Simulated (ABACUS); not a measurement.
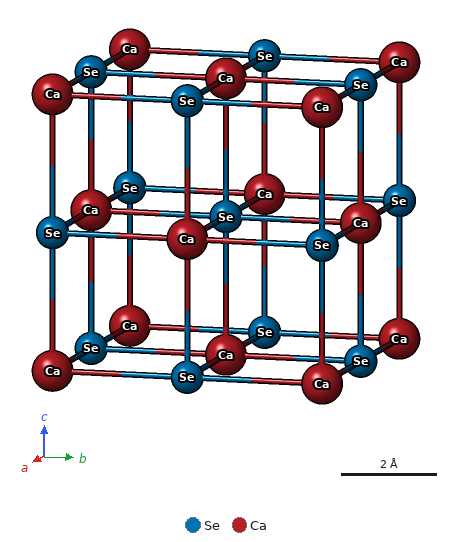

**Figure 1.** The input geometry (ball-and-stick view of the cell 4 times as large as that of the calculation, set on its symmetry axes, seen slightly off an axis). An atom can appear more than once, as a periodic image. Near neighbours in the periodic cell (some may lie outside the picture): Se has 6 Ca at 2.96 Å; Ca has 6 Se at 2.96 Å.

## Run report: CaSe, band-structure run

System: CaSe (Fm-3m, 2 atoms in the cell).
Method: Kohn-Sham DFT of a periodic cell, LDA, PseudoDojo NC SR 0.4.1 LDA stringent, no spin polarisation (ABACUS 3.10.1).

The structure derives from an entry of the Crystallography Open Database. It belongs to a series of runs on one base structure; here: bands on the converged density.

**Input file**
```
INPUT_PARAMETERS
suffix              CaSe
calculation         nscf
basis_type          pw
pseudo_dir          ./
symmetry            -1
dft_functional      pz
ecutwfc             105.0
pseudo_rcut         7
nspin               1
nbands              27
ks_solver           dav
smearing_method     fd
smearing_sigma      0.00367493
scf_thr             1e-08
scf_nmax            100
mixing_type         broyden
mixing_beta         0.7
init_chg            file
pw_diag_thr         1e-07
out_band            1
kpar                4
```

**File STRU**
```
ATOMIC_SPECIES
Se 78.9710 Se.upf
Ca 40.0780 Ca.upf

LATTICE_CONSTANT
7.8998399860

LATTICE_VECTORS
0.0000000000 0.7071067812 0.7071067812
0.7071067812 0.0000000000 0.7071067812
0.7071067812 0.7071067812 0.0000000000

ATOMIC_POSITIONS
Cartesian

Se
0.0
1
0.7071067812 0.7071067812 0.7071067812 1 1 1

Ca
0.0
1
0.0000000000 0.0000000000 0.0000000000 1 1 1
```

**File KPT**
```
K_POINTS
12
Line
0.00000000 0.00000000 0.00000000 10 // G
0.50000000 0.00000000 0.50000000 10 // X
0.50000000 0.25000000 0.75000000 10 // W
0.37500000 0.37500000 0.75000000 10 // K
0.00000000 0.00000000 0.00000000 10 // G
0.50000000 0.50000000 0.50000000 10 // L
0.62500000 0.25000000 0.62500000 10 // U
0.50000000 0.25000000 0.75000000 10 // W
0.50000000 0.50000000 0.50000000 10 // L
0.37500000 0.37500000 0.75000000 1 // K
0.62500000 0.25000000 0.62500000 10 // U
0.50000000 0.00000000 0.50000000 1 // X
```

Run as:
```bash
OMP_NUM_THREADS=1 mpirun -np 4 abacus > log
```

**Log**
```
ABACUS v3.10.1

               Atomic-orbital Based Ab-initio Computation at UStc

 ------------------------------------------------------------------------------------

 READING GENERAL INFORMATION
                           global_out_dir = OUT.CaSe/
                           global_in_card = INPUT
                               pseudo_dir = ./
                              orbital_dir =
                                    DSIZE = 4
                                    GSIZE = 1

 READING UNITCELL INFORMATION
                                    ntype = 2
                  lattice constant (Bohr) = 7.89984
              lattice constant (Angstrom) = 4.18041

 READING ATOM TYPE 1
                               atom label = Se
                      L=0, number of zeta = 1
                      L=1, number of zeta = 1
                      L=2, number of zeta = 1
             number of atom for this type = 1

 READING ATOM TYPE 2
                               atom label = Ca
                      L=0, number of zeta = 1
                      L=1, number of zeta = 1
                      L=2, number of zeta = 1
             number of atom for this type = 1

                        TOTAL ATOM NUMBER = 2
CARTESIAN COORDINATES ( UNIT =       7.899839986000 Bohr ).
    atom                   x                   y                   z     mag                  vx                  vy                  vz
tauc_Se1            0.7071067812        0.7071067812        0.7071067812  0.0000        0.0000000000        0.0000000000        0.0000000000
tauc_Ca1            0.0000000000        0.0000000000        0.0000000000  0.0000        0.0000000000        0.0000000000        0.0000000000

                          Volume (Bohr^3) = 348.61
                             Volume (A^3) = 51.6586

 Lattice vectors: (Cartesian coordinate: in unit of a_0)
                   +0           +0.707107           +0.707107
            +0.707107                  +0           +0.707107
            +0.707107           +0.707107                  +0
 Reciprocal vectors: (Cartesian coordinate: in unit of 2 pi/a_0)
            -0.707107           +0.707107           +0.707107
            +0.707107           -0.707107           +0.707107
            +0.707107           +0.707107           -0.707107
 The esolver type has been set to : ksdft_pw

                PAO radial cut off (Bohr) = 7

 Read in pseudopotential file is Se.upf
                     pseudopotential type = NC
          exchange-correlation functional = SLAPWNOGXNOGC
                 nonlocal core correction = 1
                        valence electrons = 24
                                     lmax = 2
                           number of zeta = 5
                     number of projectors = 6
                           L of projector = 0
                           L of projector = 0
                           L of projector = 1
                           L of projector = 1
                           L of projector = 2
                           L of projector = 2
 XC functional updated to : pz
          exchange-correlation functional = PZ
                PAO radial cut off (Bohr) = 7

 Read in pseudopotential file is Ca.upf
                     pseudopotential type = NC
          exchange-correlation functional = SLAPWNOGXNOGC
                 nonlocal core correction = 1
                        valence electrons = 10
                                     lmax = 2
                           number of zeta = 3
                     number of projectors = 6
                           L of projector = 0
                           L of projector = 0
                           L of projector = 1
                           L of projector = 1
                           L of projector = 2
                           L of projector = 2
 XC functional updated to : pz
          exchange-correlation functional = PZ
     initial pseudo atomic orbital number = 18

 SETUP THE ELECTRONS NUMBER
            electron number of element Se = 24
      total electron number of element Se = 24
            electron number of element Ca = 10
      total electron number of element Ca = 10
            AUTOSET number of electrons:  = 34
                           occupied bands = 17
                                   NBANDS = 27
                                   NLOCAL = 18

%%%%%%%%%%%%%%%%%%%%%%%%%%%%%%%%%%%%%%%%%%%%%%%%%%%%%%%%%%%%%%%%%%%%%%%%%%%%%%%%%%%%%%%%%%%%%%%%%%%%%%%%%%
 Warning: the number of valence electrons in pseudopotential > 6 for Se: [Ar] 3d10 4s2 4p4
 Warning: the number of valence electrons in pseudopotential > 2 for Ca: [Ar] 4s2
 Pseudopotentials with additional electrons can yield (more) accurate outcomes, but may be less efficient.
 If you're confident that your chosen pseudopotential is appropriate, you can safely ignore this warning.
%%%%%%%%%%%%%%%%%%%%%%%%%%%%%%%%%%%%%%%%%%%%%%%%%%%%%%%%%%%%%%%%%%%%%%%%%%%%%%%%%%%%%%%%%%%%%%%%%%%%%%%%%%

 SETUP THE PLANE WAVE BASIS
 energy cutoff for charge/potential (unit:Ry) = 420
            fft grid for charge/potential = [ 54, 54, 54 ]
                        fft grid division = [ 1, 1, 1 ]
        big fft grid for charge/potential = [ 54, 54, 54 ]
                                     nbxx = 157464
                                     nrxx = 157464

 SETUP PLANE WAVES FOR CHARGE/POTENTIAL
                    number of plane waves = 50629
                         number of sticks = 1801

 PARALLEL PW FOR CHARGE/POTENTIAL
     PROC   COLUMNS(POT)             PW
        1           1801          50629
 --------------- sum -------------------
        1           1801          50629
                            number of |g| = 445
                                  max |g| = 662
                                  min |g| = 0

----------- Double Check Mixing Parameters Begin ------------
mixing_type: broyden
mixing_beta: 0.7
mixing_gg0: 1
mixing_gg0_min: 0.1
mixing_ndim: 8
----------- Double Check Mixing Parameters End ------------

 SETUP K-POINTS
                                    nspin = 1
                                   nkstot = 102
K-POINTS DIRECT COORDINATES
 KPOINTS    DIRECT_X    DIRECT_Y    DIRECT_Z  WEIGHT
       1  0.00000000  0.00000000  0.00000000  1.0000
       2  0.05000000  0.00000000  0.05000000  1.0000
       3  0.10000000  0.00000000  0.10000000  1.0000
       4  0.15000000  0.00000000  0.15000000  1.0000
       5  0.20000000  0.00000000  0.20000000  1.0000
       6  0.25000000  0.00000000  0.25000000  1.0000
       7  0.30000000  0.00000000  0.30000000  1.0000
       8  0.35000000  0.00000000  0.35000000  1.0000
       9  0.40000000  0.00000000  0.40000000  1.0000
      10  0.45000000  0.00000000  0.45000000  1.0000
      11  0.50000000  0.00000000  0.50000000  1.0000
      12  0.50000000  0.02500000  0.52500000  1.0000
      13  0.50000000  0.05000000  0.55000000  1.0000
      14  0.50000000  0.07500000  0.57500000  1.0000
      15  0.50000000  0.10000000  0.60000000  1.0000
      16  0.50000000  0.12500000  0.62500000  1.0000
      17  0.50000000  0.15000000  0.65000000  1.0000
      18  0.50000000  0.17500000  0.67500000  1.0000
      19  0.50000000  0.20000000  0.70000000  1.0000
      20  0.50000000  0.22500000  0.72500000  1.0000
      21  0.50000000  0.25000000  0.75000000  1.0000
      22  0.48750000  0.26250000  0.75000000  1.0000
      23  0.47500000  0.27500000  0.75000000  1.0000
      24  0.46250000  0.28750000  0.75000000  1.0000
      25  0.45000000  0.30000000  0.75000000  1.0000
      26  0.43750000  0.31250000  0.75000000  1.0000
      27  0.42500000  0.32500000  0.75000000  1.0000
      28  0.41250000  0.33750000  0.75000000  1.0000
      29  0.40000000  0.35000000  0.75000000  1.0000
      30  0.38750000  0.36250000  0.75000000  1.0000
[... 72 further k points ...]

           k-point number in this process = 26
       minimum distributed K point number = 25

[... K-POINTS CARTESIAN COORDINATES: 26 rows ...]

[... K-POINTS DIRECT COORDINATES: 26 rows ...]

 SETUP PLANE WAVES FOR WAVE FUNCTIONS
     energy cutoff for wavefunc (unit:Ry) = 105
              fft grid for wave functions = [ 54, 54, 54 ]
                    number of plane waves = 7631
                         number of sticks = 511

 PARALLEL PW FOR WAVE FUNCTIONS
     PROC   COLUMNS(POT)             PW
        1            511           7631
 --------------- sum -------------------
        1            511           7631

 SETUP NONLOCAL PSEUDOPOTENTIALS IN PLANE WAVE BASIS
 Se non-local projectors:
 projector 1 L=0
 projector 2 L=0
 projector 3 L=1
 projector 4 L=1
 projector 5 L=2
 projector 6 L=2
 Ca non-local projectors:
 projector 1 L=0
 projector 2 L=0
 projector 3 L=1
 projector 4 L=1
 projector 5 L=2
 projector 6 L=2
      TOTAL NUMBER OF NONLOCAL PROJECTORS = 36

 Init Non-Local PseudoPotential table :
 Init Non-Local-Pseudopotential done.

                                     npwx = 6356

 Make real space PAO into reciprocal space.
       max mesh points in Pseudopotential = 701
     dq(describe PAO in reciprocal space) = 0.01
                                    max q = 1234

 number of pseudo atomic orbitals for Se is 5
WARNING: norm of atomic wavefunction # 4 of atomic type Se is 0.999995, renormalized
WARNING: norm of atomic wavefunction # 5 of atomic type Se is 0.999481, renormalized

 number of pseudo atomic orbitals for Ca is 3
WARNING: norm of atomic wavefunction # 3 of atomic type Ca is 0.979705, renormalized

 -------------------------------------------
 NONSELF-CONSISTENT
 -------------------------------------------
                                 init_chg = file
 try to read charge from file
 Read in the charge density: OUT.CaSe//CaSe-CHARGE-DENSITY.restart

 PW ALGORITHM --------------- ION=   1  ELEC=   1--------------------------------

 k(1/102) Iter steps (avg)=13 threshold=1e-07
 k(2/102) Iter steps (avg)=13 threshold=1e-07
 k(3/102) Iter steps (avg)=13 threshold=1e-07

 k(4/102) Iter steps (avg)=12 threshold=1e-07
 k(5/102) Iter steps (avg)=9 threshold=1e-07
 k(6/102) Iter steps (avg)=9 threshold=1e-07

 k(7/102) Iter steps (avg)=10 threshold=1e-07
 k(8/102) Iter steps (avg)=12 threshold=1e-07

 k(9/102) Iter steps (avg)=9 threshold=1e-07
 k(10/102) Iter steps (avg)=12 threshold=1e-07
 k(11/102) Iter steps (avg)=10 threshold=1e-07
 k(12/102) Iter steps (avg)=12 threshold=1e-07

 k(13/102) Iter steps (avg)=13 threshold=1e-07
 k(14/102) Iter steps (avg)=15 threshold=1e-07
 k(15/102) Iter steps (avg)=16 threshold=1e-07
 k(16/102) Iter steps (avg)=17 threshold=1e-07
 k(17/102) Iter steps (avg)=18 threshold=1e-07
 k(18/102) Iter steps (avg)=19 threshold=1e-07
 k(19/102) Iter steps (avg)=25 threshold=1e-07
 k(20/102) Iter steps (avg)=27 threshold=1e-07
 k(21/102) Iter steps (avg)=16 threshold=1e-07
 k(22/102) Iter steps (avg)=27 threshold=1e-07
 k(23/102) Iter steps (avg)=24 threshold=1e-07
 k(24/102) Iter steps (avg)=23 threshold=1e-07
 k(25/102) Iter steps (avg)=20 threshold=1e-07
 k(26/102) Iter steps (avg)=20 threshold=1e-07
[... levels at 26 k points of this process ...]

 Density error is 0.00000000000
                          Error Threshold = 1.00000000000e-07
----------------------------------------------------------
     Energy           Rydberg                 eV
----------------------------------------------------------
 E_KohnSham     -760.5786054030      -10348.2028103748
 E_KS(sigma->0) -760.5786054030      -10348.2028103740
 E_Harris       -760.5786054030      -10348.2028103748
 E_band         -126.6522084181      -1723.1916987696
 E_one_elec     -669.4134210335      -9107.8368437282
 E_Hartree      312.3690182034       4249.9985262322
 E_xc           -79.2933489120       -1078.8413587050
 E_Ewald        -324.2408536609      -4411.5231341721
 E_entropy(-TS) -0.0000000001        -0.0000000017
 E_descf        0.0000000000         0.0000000000
 E_exx          0.0000000000         0.0000000000
 E_Fermi        0.6206688677         8.4446331723
----------------------------------------------------------

 charge density convergence is achieved
 final etot is -10348.202810 eV
 EFERMI = 8.4446331723 eV

 STATE ENERGY(eV) AND OCCUPATIONS    NSPIN == 1
 1/26 kpoint (Cartesian) = 0.0000 0.0000 0.0000 (6303 pws)
       1       -197.796      0.0196078
       2       -137.843      0.0196078
       3       -137.843      0.0196078
       4       -137.843      0.0196078
       5       -38.5640      0.0196078
       6       -38.5640      0.0196078
       7       -38.5573      0.0196078
       8       -38.5573      0.0196078
       9       -38.5573      0.0196078
      10       -31.8773      0.0196078
      11       -13.1069      0.0196078
      12       -13.1069      0.0196078
      13       -13.1069      0.0196078
      14       -4.38187      0.0196078
      15        7.49107      0.0196078
      16        7.49107      0.0196078
      17        7.49108      0.0196078
      18        10.5836    5.16797e-21
      19        11.0447    5.11501e-25
      20        11.0447    5.11501e-25
      21        11.0447    5.11501e-25
      22        11.6541    2.60026e-30
      23        11.6541    2.60026e-30
      24        17.0639    2.67097e-77
      25        19.8508        0.00000
      26        19.8508        0.00000
      27        19.8508        0.00000

 2/26 kpoint (Cartesian) = 0.0000 0.070711 0.0000 (6303 pws)
       1       -197.796      0.0196078
       2       -137.843      0.0196078
       3       -137.843      0.0196078
       4       -137.843      0.0196078
       5       -38.5640      0.0196078
       6       -38.5640      0.0196078
       7       -38.5573      0.0196078
       8       -38.5573      0.0196078
       9       -38.5573      0.0196078
      10       -31.8771      0.0196078
      11       -13.1098      0.0196078
      12       -13.1078      0.0196078
      13       -13.1078      0.0196078
      14       -4.36141      0.0196078
      15        7.25866      0.0196078
      16        7.44597      0.0196078
      17        7.44597      0.0196078
      18        10.7631    1.42652e-22
      19        10.9843    1.70902e-24
      20        11.1427    7.19468e-26
      21        11.1427    7.19466e-26
      22        11.6709    1.86081e-30
      23        11.8317    7.45625e-32
      24        17.1355    6.37405e-78
      25        19.6311        0.00000
      26        19.6311        0.00000
      27        19.9259        0.00000

 3/26 kpoint (Cartesian) = 0.0000 0.14142 0.0000 (6303 pws)
       1       -197.796      0.0196078
       2       -137.843      0.0196078
       3       -137.843      0.0196078
       4       -137.843      0.0196078
       5       -38.5640      0.0196078
       6       -38.5640      0.0196078
       7       -38.5573      0.0196078
       8       -38.5573      0.0196078
       9       -38.5573      0.0196078
      10       -31.8764      0.0196078
      11       -13.1180      0.0196078
      12       -13.1102      0.0196078
      13       -13.1102      0.0196078
      14       -4.30342      0.0196078
      15        6.74587      0.0196078
      16        7.32773      0.0196078
      17        7.32773      0.0196078
      18        10.8189    4.67826e-23
      19        11.0542    4.22431e-25
      20        11.4142    3.15732e-28
      21        11.4142    3.15731e-28
      22        11.7199    6.97494e-31
      23        12.4217    5.59397e-37
      24        17.3220    1.53112e-79
      25        19.1830        0.00000
      26        19.1830        0.00000
      27        19.7226        0.00000

 4/26 kpoint (Cartesian) = 0.0000 0.21213 0.0000 (6322 pws)
       1       -197.796      0.0196078
       2       -137.843      0.0196078
       3       -137.843      0.0196078
       4       -137.843      0.0196078
       5       -38.5640      0.0196078
       6       -38.5639      0.0196078
       7       -38.5573      0.0196078
       8       -38.5573      0.0196078
       9       -38.5573      0.0196078
      10       -31.8753      0.0196078
      11       -13.1301      0.0196078
      12       -13.1141      0.0196078
      13       -13.1141      0.0196078
      14       -4.21744      0.0196078
      15        6.18929      0.0196078
      16        7.17233      0.0196078
      17        7.17233      0.0196078
      18        10.5846    5.06694e-21
      19        11.2946    3.44844e-27
      20        11.7979    1.46533e-31
      21        11.8047    1.28003e-31
      22        11.8047    1.28002e-31
      23        13.3307    7.12802e-45
      24        17.5566    1.40364e-81
      25        18.4568        0.00000
      26        18.7301        0.00000
      27        18.7301        0.00000

 5/26 kpoint (Cartesian) = 0.0000 0.28284 0.0000 (6322 pws)
       1       -197.796      0.0196078
       2       -137.843      0.0196078
       3       -137.843      0.0196078
       4       -137.843      0.0196078
       5       -38.5640      0.0196078
       6       -38.5639      0.0196078
       7       -38.5573      0.0196078
       8       -38.5572      0.0196078
       9       -38.5572      0.0196078
      10       -31.8739      0.0196078
      11       -13.1443      0.0196078
      12       -13.1190      0.0196078
      13       -13.1190      0.0196078
      14       -4.11741      0.0196078
      15        5.70215      0.0196078
      16        7.01205      0.0196078
      17        7.01205      0.0196078
      18        10.3210    9.87923e-19
      19        11.5291    3.17092e-29
      20        11.8992    1.93437e-32
      21        12.2484    1.79022e-35
      22        12.2484    1.79021e-35
      23        14.3601    8.15816e-54
      24        17.2365    8.46426e-79
      25        17.7766    1.72278e-83
      26        18.3780    1.02873e-88
      27        18.3780    1.02871e-88

 6/26 kpoint (Cartesian) = 0.0000 0.35355 0.0000 (6302 pws)
       1       -197.796      0.0196078
       2       -137.843      0.0196078
       3       -137.843      0.0196078
       4       -137.843      0.0196078
       5       -38.5640      0.0196078
       6       -38.5639      0.0196078
       7       -38.5573      0.0196078
       8       -38.5572      0.0196078
       9       -38.5572      0.0196078
      10       -31.8724      0.0196078
      11       -13.1585      0.0196078
      12       -13.1244      0.0196078
      13       -13.1244      0.0196078
      14       -4.01877      0.0196078
      15        5.33101      0.0196078
      16        6.86724      0.0196078
      17        6.86724      0.0196078
      18        10.0599    1.83023e-16
      19        11.7786    2.15875e-31
      20        12.0156    1.88713e-33
      21        12.6748    3.54641e-39
      22        12.6748    3.54639e-39
      23        15.3607    1.65952e-62
      24        16.1137    4.77989e-69
      25        17.9524    5.12180e-85
      26        18.2014    3.51813e-87
      27        18.2014    3.51808e-87

[... levels at 20 further k points ...]

 --------------------------------------------
 !FINAL_ETOT_IS -10348.20281037483 eV
 --------------------------------------------

 Output bands in file: OUT.CaSe/BANDS_1.dat
```

**Summary**

- outcome: converged
- space group (tolerance 0.01 Å): Fm-3m (225)
- electrons treated: 34
- gap on the band path: 1.87 eV
- hardware: 4 threads of Intel Xeon (Sapphire Rapids), 192 GiB of memory available, shared host
- wall time: 26 s (CPU time 1.7 min)
- peak memory: 0.72 GiB
